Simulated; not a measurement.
# Charge state −1 of K_Mg in MgF2 (P4_2/mnm)

How does the lattice of MgF2 (P4_2/mnm) respond to K_Mg at charge −1, and which states lie at the filling edge? The model is a cell of 72 host atoms with 1 Mg taken out and 1 K put in.

Program: an electronic-structure code. Level of theory: plane-wave PAW DFT, PBEsol; relaxation and single points of a defect supercell at fixed charge in a uniform background. Results are calculated unless marked as measured.

### Step 1. The structure

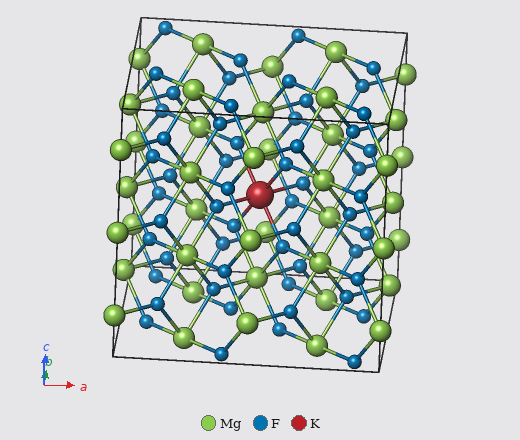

Start, viewed slightly off an axis; magnesium green, fluorine blue, potassium red. Some periodic images of atoms are drawn too.

The cell holds 72 atoms: 23 Mg, 48 F and 1 K. Cell: a = 9.279 Å, b = 9.279 Å, c = 9.191 Å, α = 90.0°, β = 90.0°, γ = 90.0°. It derives from MgF2 (space group P4_2/mnm). Nearest the centre at fractional (0.500, 0.500, 0.667): K68 at 0.00 Å, F15 at 1.99 Å, F71 at 1.99 Å, F28 at 2.00 Å, F54 at 2.00 Å, F34 at 2.00 Å, F48 at 2.00 Å, Mg62 at 3.06 Å. The cell carries charge −1.

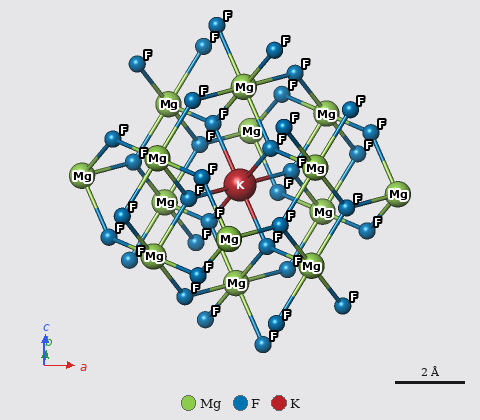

The atoms within 5 Å of the centre.

Coordinates:

```xyz
72
Lattice="9.2787 0.0000 0.0000 0.0000 9.2787 0.0000 0.0000 0.0000 9.1909" Properties=species:S:1:pos:R:3 pbc="T T T"
Mg    2.3197    2.3197    1.5318
Mg    0.0000    0.0000    0.0000
F     3.2315    3.2315    0.0000
F     3.7276    0.9118    1.5318
F     1.4079    1.4079    0.0000
F     0.9118    3.7276    1.5318
Mg    2.3197    2.3197    4.5955
Mg    0.0000    0.0000    3.0636
F     3.2315    3.2315    3.0636
F     3.7276    0.9118    4.5955
F     1.4079    1.4079    3.0636
F     0.9118    3.7276    4.5955
Mg    2.3197    2.3197    7.6591
Mg    0.0000    0.0000    6.1273
F     3.2315    3.2315    6.1273
F     3.7276    0.9118    7.6591
F     1.4079    1.4079    6.1273
F     0.9118    3.7276    7.6591
Mg    2.3197    6.9591    1.5318
Mg    0.0000    4.6394    0.0000
F     3.2315    7.8709    0.0000
F     3.7276    5.5512    1.5318
F     1.4079    6.0472    0.0000
F     0.9118    8.3669    1.5318
Mg    2.3197    6.9591    4.5955
Mg    0.0000    4.6394    3.0636
F     3.2315    7.8709    3.0636
F     3.7276    5.5512    4.5955
F     1.4079    6.0472    3.0636
F     0.9118    8.3669    4.5955
Mg    2.3197    6.9591    7.6591
Mg    0.0000    4.6394    6.1273
F     3.2315    7.8709    6.1273
F     3.7276    5.5512    7.6591
F     1.4079    6.0472    6.1273
F     0.9118    8.3669    7.6591
Mg    6.9591    2.3197    1.5318
Mg    4.6394    0.0000    0.0000
F     7.8709    3.2315    0.0000
F     8.3669    0.9118    1.5318
F     6.0472    1.4079    0.0000
F     5.5512    3.7276    1.5318
Mg    6.9591    2.3197    4.5955
Mg    4.6394    0.0000    3.0636
F     7.8709    3.2315    3.0636
F     8.3669    0.9118    4.5955
F     6.0472    1.4079    3.0636
F     5.5512    3.7276    4.5955
Mg    6.9591    2.3197    7.6591
Mg    4.6394    0.0000    6.1273
F     7.8709    3.2315    6.1273
F     8.3669    0.9118    7.6591
F     6.0472    1.4079    6.1273
F     5.5512    3.7276    7.6591
Mg    6.9591    6.9591    1.5318
Mg    4.6394    4.6394    0.0000
F     7.8709    7.8709    0.0000
F     8.3669    5.5512    1.5318
F     6.0472    6.0472    0.0000
F     5.5512    8.3669    1.5318
Mg    6.9591    6.9591    4.5955
Mg    4.6394    4.6394    3.0636
F     7.8709    7.8709    3.0636
F     8.3669    5.5512    4.5955
F     6.0472    6.0472    3.0636
F     5.5512    8.3669    4.5955
Mg    6.9591    6.9591    7.6591
K     4.6394    4.6394    6.1273
F     7.8709    7.8709    6.1273
F     8.3669    5.5512    7.6591
F     6.0472    6.0472    6.1273
F     5.5512    8.3669    7.6591
```

Screening for the image-charge correction: ε∞ = (2.03, 2.03, 2.06), ε0 = (5.73, 5.73, 4.84), from a response run on this crystal (DFPT, PBEsol) at that run's own cell.

The cell's shortest repeat is 9.2 Å.

### Step 2. Relaxation, PBEsol

Each atom starts 0.05 Å or so off its site in a random direction: a symmetric start keeps its symmetry, and would miss off-centre moves and Jahn–Teller distortions. Forces are taken at one point at (¼, ¼, ¼). The cell holds 1 electron more than the neutral one, with a uniform background that keeps it neutral on the whole.

File qm1.relax/input.yaml:

```yaml
crystal:
  lattice:
    - [4.63936861, 0.0, 0.0]
    - [0.0, 4.63936861, 0.0]
    - [0.0, 0.0, 3.06364118]
  atoms:
    - { symbol: Mg, position: [0.5, 0.5, 0.5] }
    - { symbol: Mg, position: [0.0, 0.0, 0.0] }
    - { symbol: F, position: [0.69653738, 0.69653738, 0.0] }
    - { symbol: F, position: [0.80346262, 0.19653738, 0.5] }
    - { symbol: F, position: [0.30346262, 0.30346262, 0.0] }
    - { symbol: F, position: [0.19653738, 0.80346262, 0.5] }
  supercell: [2, 2, 3]
  defects: [{ substitution: { at: 67, symbol: K } }]
total_charge: -1
basis:
  ecutwfc: 420
  xc_grid: 2
hamiltonian:
  xc: pbesol
  pseudopotentials: { kind: paw, paw: { folder: soft_1 }, xc_functional: pbe }
kpoints:
  mp_grid: { grid: [1, 1, 1], shift: [0.25, 0.25, 0.25] }
scf:
  occupations: { method: fixed }
  max_iter: 80
output:
  forces: true
  charged_corrections: { epsilon: [2.03, 2.03, 2.06], static_epsilon: [5.73, 5.73, 4.84] }
relax:
  f_tol: 0.02
  max_steps: 80
  random_displacement: { amplitude: 0.05, seed: 7308 }
checkpoint:
  write: "../qm1.relax.run"
  compress: false
  write_wavefunctions: true
  write_every: 100000
```

The run is started by

```sh
$ dft run input.yaml --threads 4 --pin off --max-ram 15073MiB --backend cpu --events-out ev --progress --plain --runs-dir out
```

Numbers of over 12 decimals in the logs are rounded to 6 here.

What it wrote:

```text
[... repeated set-up lines and file paths are left out, and long positions are rounded to six places ...]
Engine: dft, x86_64-unknown-linux-gnu
Pseudopotentials: kind: paw
Pseudopotential: Mg, paw, valence charge 10, recommended cutoff 420 eV (normal), soft_1/Mg.paw
Pseudopotential: F, paw, valence charge 7, recommended cutoff 420 eV (normal), soft_1/F.paw
Pseudopotential: K, paw, valence charge 9, recommended cutoff 420 eV (normal), soft_1/K.paw
Functional definition: PBEsol
  exchange = pbesol_x
  correlation = pbesol_c
Crystal: 72 atoms, lattice volume = 791.292 Å³
Basis set: ecut = 420 eV, 15483 PW (Γ), exchange–correlation on 128×128×128 points (8 copies of the dense FFT grid, shifted against one another)
Bands: 360, of which v1, the nominal top of the filled ones, is band 288 counted from 1 (287 counted from 0)
Symmetry: 1 space group operations
k-points: 1
Non-local potential: Mg, projectors of the file, l = 0: 3, l = 1: 2, l = 2: 1
Non-local potential: F, projectors of the file, l = 0: 2, l = 1: 2, l = 2: 1
Non-local potential: K, projectors of the file, l = 0: 3, l = 1: 2, l = 2: 2
PAW form: soft (Blöchl's): semilocal exchange-correlation on the pseudo side does not see the compensation charge
PAW frozen core: Mg, regenerated for the run's functional, and the local potential with it (the file was generated under x = pbe(κ = 0.804, μ = 0.219515), c = pbe(β = 0.066725))
PAW frozen core: F, regenerated for the run's functional, and the local potential with it (the file was generated under x = pbe(κ = 0.804, μ = 0.219515), c = pbe(β = 0.066725))
PAW frozen core: K, regenerated for the run's functional, and the local potential with it (the file was generated under x = pbe(κ = 0.804, μ = 0.219515), c = pbe(β = 0.066725))
PAW one-centre angular grid: Mg, 110 points (default); XC on 64 Gauss nodes
PAW one-centre angular grid: F, 110 points (default); XC on 64 Gauss nodes
PAW one-centre angular grid: K, 110 points (default); XC on 64 Gauss nodes
Initial density: superposition of atomic densities (chi_scale 0.1, normalization cell, long waves kept (reshape's long-wave potential 0.08 eV rms))
Initial wavefunctions: pseudopotential atomic-orbital guess
Functional: x = pbesol(κ = 0.804, μ = 0.123457), c = pbesol(β = 0.046)
SCF iter   1: F=—  HF=-84047.979737 eV  |F-HF|=—  |Δ(HF+E_count)|=         —  Δρ=1.18e-1  dr2=7.96e1  ethr=3.10e-3  ⟨swp⟩=5.0  Hψ=1065  notcnv=0  defer=69
preconditioner: auto → Resta (q_TF=auto, 2.588 Å⁻¹)  ε∞=3.0  [insulator: Δε(μ)=5.963 eV  Ē_g=18.339 eV  n_scr=250 (ndim 8)  ℏωp=26.1 eV  f_vac=0.003  ε∞_Penn≈3.0]
SCF iter   2: F=—  HF=-84023.742832 eV  |F-HF|=—  |Δ(HF+E_count)|=    2.42e1  Δρ=4.70e-2  dr2=1.66e1  ethr=3.10e-3  ⟨swp⟩=3.0  Hψ=656  notcnv=0  defer=69
SCF iter   3: F=—  HF=-84020.211330 eV  |F-HF|=—  |Δ(HF+E_count)|=    3.53e0  Δρ=1.88e-2  dr2=3.28e0  ethr=2.88e-3  ⟨swp⟩=3.0  Hψ=495  notcnv=0  defer=68
SCF iter   4: F=—  HF=-84019.420918 eV  |F-HF|=—  |Δ(HF+E_count)|=   7.90e-1  Δρ=4.44e-3  dr2=1.79e-1  ethr=5.69e-4  ⟨swp⟩=2.0  Hψ=587  notcnv=0  defer=68
SCF iter   5: F=—  HF=-84019.430413 eV  |F-HF|=—  |Δ(HF+E_count)|=   9.49e-3  Δρ=1.45e-3  dr2=1.21e-2  ethr=3.11e-5  ⟨swp⟩=3.0  Hψ=671  notcnv=0  defer=70
SCF iter   6: F=—  HF=-84019.438607 eV  |F-HF|=—  |Δ(HF+E_count)|=   8.19e-3  Δρ=1.19e-3  dr2=6.12e-3  ethr=2.11e-6  ⟨swp⟩=3.0  Hψ=491  notcnv=0  defer=70
SCF iter   7: F=—  HF=-84019.439423 eV  |F-HF|=—  |Δ(HF+E_count)|=   8.15e-4  Δρ=1.52e-4  dr2=1.13e-4  ethr=1.06e-6  ⟨swp⟩=3.0  Hψ=462  notcnv=0  defer=70
SCF iter   8: F=—  HF=-84019.439601 eV  |F-HF|=—  |Δ(HF+E_count)|=   1.78e-4  Δρ=3.67e-5  dr2=8.60e-6  ethr=1.97e-8  ⟨swp⟩=2.0  Hψ=488  notcnv=0  defer=70
SCF iter   9: F=-84019.439611 eV  HF=-84019.439613 eV  |F-HF|=1.90e-6  |Δ(HF+E_count)|=   1.19e-5  Δρ=2.64e-5  dr2=3.01e-6  ethr=1.49e-9  ⟨swp⟩=4.0  Hψ=1088  notcnv=0
SCF 1 converged in 9 iterations: F = -84019.439611 eV  dr2 = 3.01e-6
  greatest PAW one-centre occupation: 1.000 electrons in one spin orbital (limit 2), on the Mg atom at site 66 (counted from 0), in its partial waves of l = 0
relax step   1: F+E_penalty+E_count = -84019.43961069 eV  Δ(F+E_penalty+E_count) = +0.000e0 eV  max|allowed force component| = 5.701e0 eV/Å  Δτ_max = 0.0000 Å  (9 SCF iters, dr2 threshold 1.00e-5 eV, accepted)
[... the SCF cycles and remarks between the steps are left out from here to the last step ...]
relax step   2: F+E_penalty+E_count = -84023.63038052 eV  Δ(F+E_penalty+E_count) = -4.191e0 eV  max|allowed force component| = 2.345e0 eV/Å  Δτ_max = 0.1952 Å  (6 SCF iters, dr2 threshold 1.00e-4 eV, accepted)
relax step   3: F+E_penalty+E_count = -84024.97899588 eV  Δ(F+E_penalty+E_count) = -1.349e0 eV  max|allowed force component| = 6.940e-1 eV/Å  Δτ_max = 0.2000 Å  (6 SCF iters, dr2 threshold 1.00e-4 eV, accepted)
relax step   4: F+E_penalty+E_count = -84025.11716019 eV  Δ(F+E_penalty+E_count) = -1.382e-1 eV  max|allowed force component| = 5.464e-2 eV/Å  Δτ_max = 0.0728 Å  (5 SCF iters, dr2 threshold 4.22e-5 eV, accepted)
relax step   5: F+E_penalty+E_count = -84025.11931313 eV  Δ(F+E_penalty+E_count) = -2.153e-3 eV  max|allowed force component| = 2.394e-2 eV/Å  Δτ_max = 0.0147 Å  (6 SCF iters, accepted)
SCF iter   1: F=—  HF=-84025.118104 eV  |F-HF|=—  |Δ(HF+E_count)|=         —  Δρ=3.54e-4  dr2=6.73e-4  ethr=9.06e-7  ⟨swp⟩=4.0  Hψ=694  notcnv=0  defer=70
SCF iter   2: F=—  HF=-84025.117939 eV  |F-HF|=—  |Δ(HF+E_count)|=   1.65e-4  Δρ=1.69e-4  dr2=1.35e-4  ethr=1.17e-7  ⟨swp⟩=2.0  Hψ=586  notcnv=0  defer=68
SCF iter   3: F=—  HF=-84025.117914 eV  |F-HF|=—  |Δ(HF+E_count)|=   2.55e-5  Δρ=3.31e-5  dr2=5.62e-6  ethr=2.34e-8  ⟨swp⟩=2.0  Hψ=519  notcnv=0  defer=68
SCF iter   4: F=—  HF=-84025.119454 eV  |F-HF|=—  |Δ(HF+E_count)|=   1.54e-3  Δρ=1.63e-5  dr2=1.18e-6  ethr=9.76e-10  ⟨swp⟩=2.0  Hψ=557  notcnv=0  defer=68
SCF iter   5: F=-84025.119453 eV  HF=-84025.119453 eV  |F-HF|=3.05e-8  |Δ(HF+E_count)|=   1.42e-7  Δρ=3.71e-6  dr2=8.91e-8  ethr=1.74e-11  ⟨swp⟩=3.0  Hψ=1319  notcnv=0
SCF 6 converged in 5 iterations: F = -84025.119453 eV  dr2 = 8.91e-8
relax step   6: F+E_penalty+E_count = -84025.11945346 eV  Δ(F+E_penalty+E_count) = -1.403e-4 eV  max|allowed force component| = 8.909e-4 eV/Å  Δτ_max = 0.0059 Å  (5 SCF iters, accepted)
NSCF: frozen V_eff on 1 k-points
the band table was solved once a step of the walk had ended and its energy, with any forces and stress, was formed, with the checks that follow a solve (1513 applications of the Hamiltonian). They found nothing against the state; [...]
SCF converged after 5 iterations
Free energy (F): -84025.119453 eV
Harris-Foulkes:  -84025.119453 eV  (|F-HF|=3.05e-8)
Internal energy: -84025.119453 eV  (E = F + TS)
E sigma→0 (E₀):  -84025.119453 eV
Fermi energy:    2.448952 eV
--- Per-component energies (eV) ---
  E_band       = -9571.029882
  E_kinetic    = 11459.883491
  E_local      = -65671.806386  (includes V_loc(G=0)·N_el)
  E_nonlocal   = 8711.343894
  E_hartree    = 23068.608135
  E_xc         = -4428.414123
  E_vxc        = -5711.782504  (∫ρ·V_xc dr)
  E_paw        = -16946.974132  (= ΣΔE_a)
  E_vpaw       = -4495.917261  (= ΣTr[D̂ρ^β])
  E_aug_tail   = 0.029450  (compensation charges beyond the density's cutoff)
  E_ewald      = -40221.288749
  E_core_change = 3.498966  (= ΣΔE_core)
  E_smearing   = -0.000000  (= −TS)
  E_closure    = -0.000000  (closes the sum)
  E_deformation_potential = -13.028610  (in the stress; not in F)
  Σ components = -84025.119453   (vs F -84025.119453, Δ=0.00e0)
--- Forces (eV/Å), atoms counted from 1 ---
  atom   1  Mg     0.00009589    -0.00005500     0.00008892
  atom   2  Mg     0.00018176    -0.00016993     0.00043306
  [... 12 atoms left out ...]
  atom  15  F      0.00069565    -0.00013012     0.00023426
  [... 12 atoms left out ...]
  atom  28  F     -0.00002679    -0.00029513    -0.00051441
  [... 5 atoms left out ...]
  atom  34  F      0.00026306    -0.00029876     0.00036519
  atom  35  F     -0.00025636     0.00008376    -0.00006221
  [... 12 atoms left out ...]
  atom  48  F     -0.00033509     0.00045342    -0.00006521
  [... 5 atoms left out ...]
  atom  54  F     -0.00005006     0.00039791     0.00015923
  [... 1 atom left out ...]
  atom  56  Mg    -0.00015112     0.00021580     0.00009035
  [... 5 atoms left out ...]
  atom  62  Mg     0.00008692     0.00027601    -0.00014408
  [... 5 atoms left out ...]
  atom  68  K     -0.00049998     0.00052434     0.00015282
  [... 2 atoms left out ...]
  atom  71  F     -0.00039520    -0.00088785    -0.00027207
  [... 1 atom left out ...]
  max |Σ_I F_I| component: 2.20e-4 eV/Å
--- Charged-cell corrections in eV (Makov–Payne, q = -1.000 e, ε = [5.730, 5.730, 4.840]) ---
  F (periodic)     = -84025.119453  (uncorrected; the corrections below are reported, never added to it)
  E_corr1          = +0.406973  (monopole, q²α_M/2ε̄L, of the cell on which ε is isotropic)
  F Makov-Payne    = -84024.712481  (F + E_corr1; no measured alignment; for a localised charge, not one spread in a band: unchecked)
  no potential alignment in this run, which stands beside a crystal: run the host's input off dft write-host-input, and read the two finished runs by dft place-levels (neither reads a slab, a wire or a sheet, whose cell leaves a vacuum)
--- Band table (eV) ---
  k-point 0: bands = ["-68.3676", "-68.3675", "-68.3097", "-68.3084", [... 352 left out ...] "17.9269", "17.9540", "17.9880", "18.0442"]
--- Relaxed structure (6 steps of the walk, 6 accepted, 0 SCFs on fresh bases) ---
  F+E_penalty+E_count = -84025.11945346 eV   max|allowed force component| = 8.909e-4 eV/Å
  atoms:
    - { symbol: Mg, position: [0.251000, 0.251487, 0.166766] }
    - { symbol: Mg, position: [-6.825680636706866e-5, 0.000296, 0.001732] }
    [... 12 atoms left out ...]
    - { symbol: F, position: [0.326182, 0.327210, 0.666766] }
    [... 12 atoms left out ...]
    - { symbol: F, position: [0.388632, 0.611591, 0.463214] }
    [... 5 atoms left out ...]
    - { symbol: F, position: [0.388634, 0.611597, 0.870330] }
    - { symbol: F, position: [0.152530, 0.652362, 0.666772] }
    [... 12 atoms left out ...]
    - { symbol: F, position: [0.611383, 0.388818, 0.462727] }
    [... 5 atoms left out ...]
    - { symbol: F, position: [0.611393, 0.388829, 0.870811] }
    [... 1 atom left out ...]
    - { symbol: Mg, position: [0.499884, 0.500347, 0.004150] }
    [... 5 atoms left out ...]
    - { symbol: Mg, position: [0.499874, 0.500339, 0.329389] }
    [... 5 atoms left out ...]
    - { symbol: K, position: [0.500399, 0.499831, 0.666770] }
    [... 2 atoms left out ...]
    - { symbol: F, position: [0.673037, 0.674032, 0.666776] }
    [... 1 atom left out ...]
```

Run time: 76 s. Hardware: 4 threads of AMD EPYC 7R13 (Zen 3), shared host; peak memory 1.9 GiB.

Step by step:

| step | energy less that of the first step (eV) | largest force component (eV/Å) |
| --- | --- | --- |
| 1 | 0.0000 | 5.7009 |
| 2 | -4.1908 | 2.3453 |
| 3 | -5.5394 | 0.6940 |
| 4 | -5.6775 | 0.0546 |
| 5 | -5.6797 | 0.0239 |
| 6 | -5.6798 | 0.0009 |

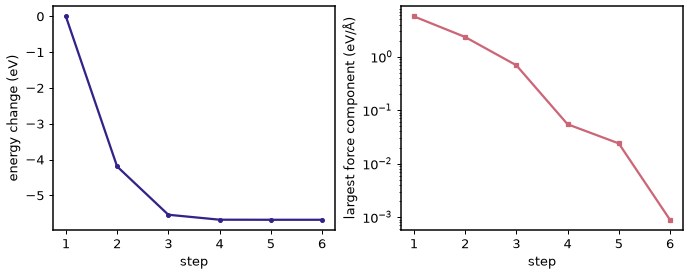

Energy and largest force along the relaxation.

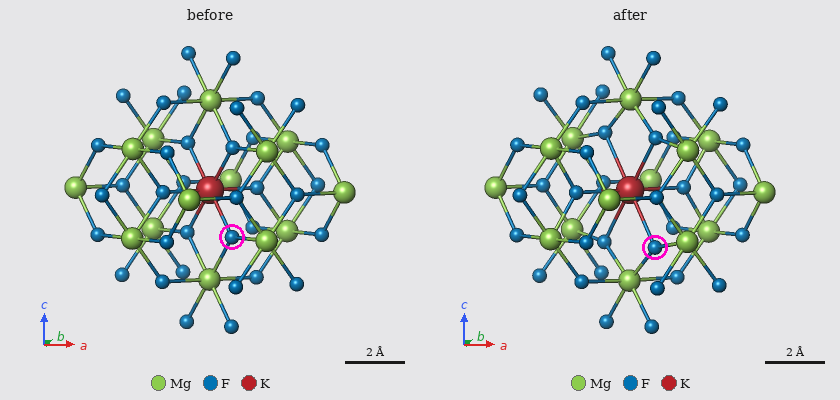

Before and after: the atoms that start within 5 Å of the centre. F48, which moves most, is ringed if it is among them.

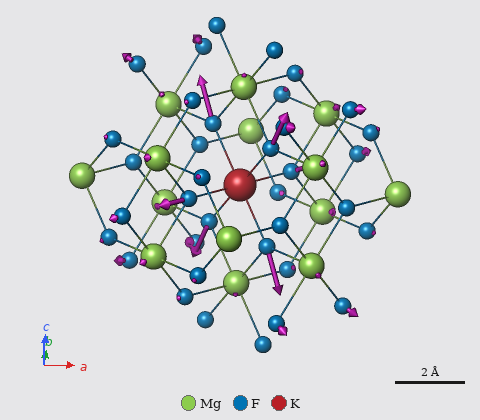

Displacements in the relaxation from the typed sites near the centre, exaggerated, the mean shift taken out; the longest in the cell stands for 0.38 Å.

The atoms that moved most (Å, from the sites as typed, ahead of the random displacement, the mean shift of all atoms taken out):

| atom | dx | dy | dz | length |
| --- | --- | --- | --- | --- |
| F48 | 0.123 | -0.123 | -0.344 | 0.385 |
| F54 | 0.123 | -0.123 | 0.343 | 0.385 |
| F34 | -0.121 | 0.121 | 0.339 | 0.380 |
| F28 | -0.121 | 0.121 | -0.339 | 0.380 |
| F71 | 0.199 | 0.204 | 0.000 | 0.285 |
| F15 | -0.204 | -0.198 | 0.000 | 0.285 |
| F47 | 0.070 | -0.098 | -0.036 | 0.126 |
| F39 | 0.098 | -0.070 | 0.036 | 0.126 |

The largest force component ends at 0.0009 eV/Å, within the tolerance of 0.02 eV/Å. The energy fell by 5.68 eV, counted from the randomly displaced start.

Neighbours of K68 at the end:

| atom | distance (Å) |
| --- | --- |
| F15 | 2.276 |
| F71 | 2.276 |
| F54 | 2.375 |
| F48 | 2.375 |
| F28 | 2.377 |
| F34 | 2.377 |
| Mg56 | 3.101 |
| Mg62 | 3.101 |

(Continued in part 2 of 2.)

[Logs are printed without paths, hosts, clocks, repeated set-up lines and the standing remarks that a program may print on its own settings, such as how far it seeks lower states.]

[Hosts, paths, dates, database ids (printed as entryN), source tags and the programs' standing remarks are cut or masked in the printed files.]

[A defect's name tells the site on which it was built; relaxed atoms can leave that site.]

[For some hosts the program warned that the k-mesh of the response run may be too coarse for force constants and the static dielectric constant; such warnings are not shown here.]
